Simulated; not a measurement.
## CdSe: single-point calculation

- system: CdSe (P6₃mc, 4 atoms in the cell)
- method: DFT, r2SCAN, plane waves, PAW, no spin polarisation

The structure derives from an entry of the Crystallography Open Database. The geometry comes from this level: r2SCAN. It belongs to a series of runs on one base structure; here: scf.occupations = gaussian 0.5.

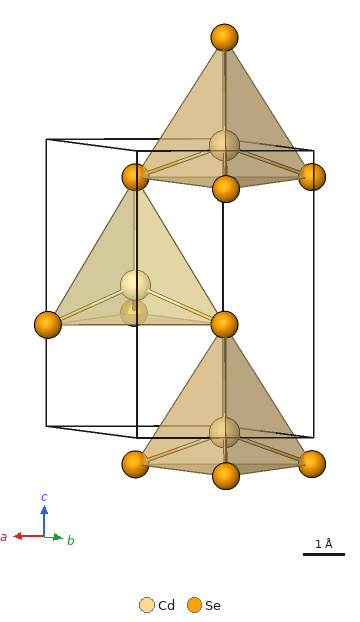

*The structure as given in the input (polyhedral view of the cell of the calculation, seen at an oblique angle; polyhedra are completed across the faces of the cell). An atom can appear more than once, as a periodic image.*

Input:
```yaml
crystal:
  lattice:
    - [4.340718441, 0.0, 0.0]
    - [-2.1703592205, 3.7591724406, 0.0]
    - [0.0, 0.0, 7.0766648637]
  atoms:
    - { symbol: Cd, position: [0.3333333333, 0.6666666667, 0.0045236755] }
    - { symbol: Cd, position: [0.6666666667, 0.3333333333, 0.5045236755] }
    - { symbol: Se, position: [0.3333333333, 0.6666666667, 0.3804763245] }
    - { symbol: Se, position: [0.6666666667, 0.3333333333, 0.8804763245] }
kpoints:
  mp_grid: { grid: [6, 6, 4] }
hamiltonian:
  xc: r2scan
scf:
  occupations: { method: gaussian, width: 0.5 }
  n_extra_bands: 5
output:
  forces: true
  stress: true
  eigenvalues: true
```

Hardware: 4 threads of Arm Neoverse N1, 112 GiB of memory available, shared host.

Launched with:
```bash
dft run input.yaml --threads 4 --pin off --max-ram 3686MiB --backend cpu --events-out ev --progress --plain --runs-dir out
```

The program's output:
```
scf.n_extra_bands = 5 over 36 filled bands (N_el = 72.0): the run solves 41 bands
Engine: dft, aarch64-unknown-linux-gnu
Pseudopotentials: kind: paw
Pseudopotential: Cd, paw, valence charge 20, recommended cutoff 500 eV (meta_gga), Cd.paw
Pseudopotential: Se, paw, valence charge 16, recommended cutoff 500 eV (meta_gga), Se.paw
Functional definition: r2SCAN
  parameter k0 = 0.174
  parameter k1 = 0.065
  parameter a1 = 4.9479
  exchange = r2scan_x(k0 = k0, k1 = k1, a1 = a1)
  correlation = r2scan_c
Crystal: 4 atoms, lattice volume = 115.474 Å³
Basis set: ecut = 500 eV, 2875 PW (Γ), exchange–correlation on 128×128×216 points (64 copies of the dense FFT grid, shifted against one another)
Bands: 41, of which v1, the nominal top of the filled ones, is band 36 counted from 1 (35 counted from 0)
Symmetry: 12 space group operations
Space group: P63mc (ITA 186), of the structure as read, at distance tolerance 4.9e-5 Å
k-points: 21 of 144 (time reversal used)
Non-local potential: Cd, projectors of the file, l = 0: 3, l = 1: 2, l = 2: 2, l = 3: 1
Non-local potential: Se, projectors of the file, l = 0: 2, l = 1: 2, l = 2: 3, l = 3: 1
PAW form: soft (Blöchl's): semilocal exchange-correlation on the pseudo side does not see the compensation charge
PAW frozen core: Cd, regenerated for the run's functional (the file was generated under x = pbe(κ = 0.804, μ = 0.2195149727645171), c = pbe(β = 0.06672455060314922))
PAW frozen core: Se, regenerated for the run's functional (the file was generated under x = pbe(κ = 0.804, μ = 0.2195149727645171), c = pbe(β = 0.06672455060314922))
PAW one-centre angular grid: Cd, 590 points (default); XC on 160 Gauss nodes
PAW one-centre angular grid: Se, 590 points (default); XC on 160 Gauss nodes
Initial density: superposition of atomic densities (neutral atoms: chi_scale 0, normalization atom), corrected by the library's trained network
Initial wavefunctions: pseudopotential atomic-orbital guess
Functional: x = r2scan, c = r2scan; τ floored in thin density (d = 2e-4 eV/Å³)
SCF iter   1: F=—  HF=-27495.654350 eV  |F-HF|=—  |Δ(HF+E_count)|=         —  Δρ=5.21e-3  dr2=1.97e-2  dr2_τ=3.01e-2  ethr=1.77e-3  ⟨swp⟩=5.0  Hψ=2810  notcnv=0
preconditioner: auto → Resta (q_TF=auto, 2.522 Å⁻¹)  ε∞=4.2  [insulator: Δε(μ)=1.111 eV  Ē_g=11.653 eV  σ=0.500 eV  W_gap=0.83  n_scr=34 (ndim 8)  ℏωp=20.7 eV  f_vac=0.209  D(μ)=0.03/eV (n_scr^D=0)  ε∞_Penn≈4.2]
SCF iter   2: F=—  HF=-27495.669062 eV  |F-HF|=—  |Δ(HF+E_count)|=   1.47e-2  Δρ=2.91e-3  dr2=5.28e-3  dr2_τ=9.81e-4  ethr=2.74e-5  ⟨swp⟩=2.0  Hψ=1618  notcnv=0
SCF iter   3: F=—  HF=-27495.671089 eV  |F-HF|=—  |Δ(HF+E_count)|=   2.03e-3  Δρ=9.22e-4  dr2=8.14e-4  dr2_τ=6.07e-5  ethr=7.33e-6  ⟨swp⟩=2.3  Hψ=1277  notcnv=0
SCF iter   4: F=—  HF=-27495.671402 eV  |F-HF|=—  |Δ(HF+E_count)|=   3.12e-4  Δρ=1.97e-4  dr2=4.71e-5  dr2_τ=2.77e-6  ethr=1.13e-6  ⟨swp⟩=2.3  Hψ=1363  notcnv=0
SCF iter   5: F=—  HF=-27495.671468 eV  |F-HF|=—  |Δ(HF+E_count)|=   6.64e-5  Δρ=6.92e-5  dr2=7.91e-6  dr2_τ=1.66e-7  ethr=6.54e-8  ⟨swp⟩=2.7  Hψ=1478  notcnv=0
SCF iter   6: F=—  HF=-27495.671471 eV  |F-HF|=—  |Δ(HF+E_count)|=   3.16e-6  Δρ=1.97e-5  dr2=4.46e-7  dr2_τ=1.20e-8  ethr=1.10e-8  ⟨swp⟩=2.0  Hψ=1216  notcnv=0
SCF iter   7: F=-27495.671472 eV  HF=-27495.671472 eV  |F-HF|=1.76e-8  |Δ(HF+E_count)|=   2.54e-7  Δρ=4.79e-6  dr2=2.70e-8  dr2_τ=1.08e-9  ethr=1.39e-10  ⟨swp⟩=7.6  Hψ=3558  notcnv=0
SCF 1 converged in 7 iterations: F = -27495.671472 eV  dr2 = 2.70e-8
  greatest PAW one-centre occupation: 1.001 electrons in one spin orbital (limit 2), on the Cd atom at site 0 (counted from 0), in its partial waves of l = 1
```

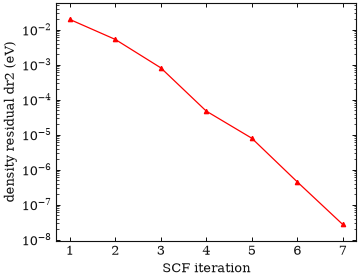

*Convergence of the self-consistent field: density residual dr2 against the SCF iteration.*

The residual falls at every step.

```
SCF converged after 7 iterations
Free energy (F): -27495.671472 eV
Harris-Foulkes:  -27495.671472 eV  (|F-HF|=1.76e-8)
Internal energy: -27495.668214 eV  (E = F + TS)
E sigma→0 (E₀):  -27495.669843 eV
Entropy (-TS):   -0.003258 eV (-0.814 meV/atom)
Fermi energy:    7.550510 eV
--- Per-component energies (eV) ---
  E_band       = -1877.839305
  E_kinetic    = 1248.296801
  E_local      = -12903.857981  (includes V_loc(G=0)·N_el)
  E_nonlocal   = -1121.316531
  E_hartree    = 6133.271371
  E_xc         = -533.100952
  E_vxc        = -703.058632  (∫ρ·V_xc dr)
  E_paw        = -12062.853449  (= ΣΔE_a)
  E_vpaw       = -709.492098  (= ΣTr[D̂ρ^β])
  E_aug_tail   = -0.000409  (compensation charges beyond the density's cutoff)
  E_vtau       = 45.034888  (kinetic-family band-sum trace: ∫τ·v_τ [+ j·A + Jᵃ·Aᵃ] dr)
  E_ewald      = -8251.447983
  E_core_change = -4.659082  (= ΣΔE_core)
  E_smearing   = -0.003258  (= −TS)
  E_closure    = 0.000000  (closes the sum)
  Σ components = -27495.671472   (vs F -27495.671472, Δ=0.00e0)
--- Forces (eV/Å), atoms counted from 1 ---
  atom   1  Cd     0.00000000     0.00000000     0.00034072
  atom   2  Cd     0.00000000    -0.00000000     0.00034072
  atom   3  Se     0.00000000     0.00000000    -0.00036337
  atom   4  Se     0.00000000    -0.00000000    -0.00036337
  max |Σ_I F_I| component: 4.53e-5 eV/Å
--- Stress (GPa, compression-positive) ---
        0.005725       0.000000       0.000000
        0.000000       0.005725      -0.000000
        0.000000      -0.000000       0.009362
  P = ⅓ Tr σ = 0.0069 GPa (0.069 kbar)
--- Band table (eV; the first three rows and the last of 21) ---
  k-point 0: bands = ["-97.5517", "-97.5517", "-57.7121", "-57.7119", "-57.7119", "-57.7118", "-57.7118", "-57.7118", "-40.4810", "-40.4810", "-40.4803", "-40.4803", "-40.4803", "-40.4803", "-40.4762", "-40.4762", "-40.4761", "-40.4761", "-6.0505", "-5.6874", "-1.2970", "-1.2912", "-1.2912", "-1.2235", "-1.2235", "-0.9651", "-0.9651", "-0.9079", "-0.9079", "-0.6417", "2.5590", "6.0774", "6.0774", "6.7693", "6.8114", "6.8114", "7.9162", "9.4579", "13.2080", "13.2080", "13.5116"]
  k-point 1: bands = ["-97.5517", "-97.5517", "-57.7121", "-57.7119", "-57.7119", "-57.7119", "-57.7118", "-57.7118", "-40.4810", "-40.4810", "-40.4803", "-40.4803", "-40.4803", "-40.4803", "-40.4762", "-40.4762", "-40.4761", "-40.4761", "-5.9969", "-5.7396", "-1.2833", "-1.2833", "-1.2519", "-1.2356", "-1.2356", "-0.9551", "-0.9551", "-0.9145", "-0.9145", "-0.8190", "3.0692", "5.6870", "6.1778", "6.1778", "6.6960", "6.6960", "8.8825", "9.5500", "13.0420", "13.2892", "13.2892"]
  k-point 2: bands = ["-97.5517", "-97.5517", "-57.7120", "-57.7120", "-57.7119", "-57.7119", "-57.7119", "-57.7119", "-40.4810", "-40.4810", "-40.4803", "-40.4803", "-40.4803", "-40.4803", "-40.4761", "-40.4761", "-40.4761", "-40.4761", "-5.8676", "-5.8676", "-1.2615", "-1.2615", "-1.2615", "-1.2615", "-1.0930", "-1.0930", "-0.9332", "-0.9332", "-0.9332", "-0.9332", "4.2571", "4.2571", "6.4295", "6.4295", "6.4295", "6.4295", "9.5987", "9.5987", "13.0746", "13.0746", "13.5903"]
  k-point 20: bands = ["-97.5517", "-97.5517", "-57.7121", "-57.7121", "-57.7120", "-57.7120", "-57.7119", "-57.7119", "-40.4810", "-40.4810", "-40.4804", "-40.4804", "-40.4803", "-40.4803", "-40.4761", "-40.4761", "-40.4761", "-40.4761", "-5.6016", "-5.6016", "-1.1468", "-1.1468", "-1.1365", "-1.1365", "-0.9620", "-0.9620", "-0.9547", "-0.9547", "-0.5234", "-0.5234", "2.8372", "2.8372", "4.4480", "4.4480", "5.7303", "5.7303", "11.0169", "11.0169", "12.9385", "12.9385", "13.5010"]
```

Results in brief:

```tsv
quantity	value
outcome	converged
space group (tolerance 0.01 Å)	P6₃mc (186)
electrons treated	72
free energy	−27495.6715 eV
Fermi energy	7.551 eV
band gap	1.10 eV
pressure	0.01 GPa
largest force (length of the vector)	under 0.001 eV/Å
wall time	9.6 s (CPU time 36 s)
peak memory	0.6 GiB
```

Settings chosen away from the usual ones: scf.occupations = gaussian 0.5.
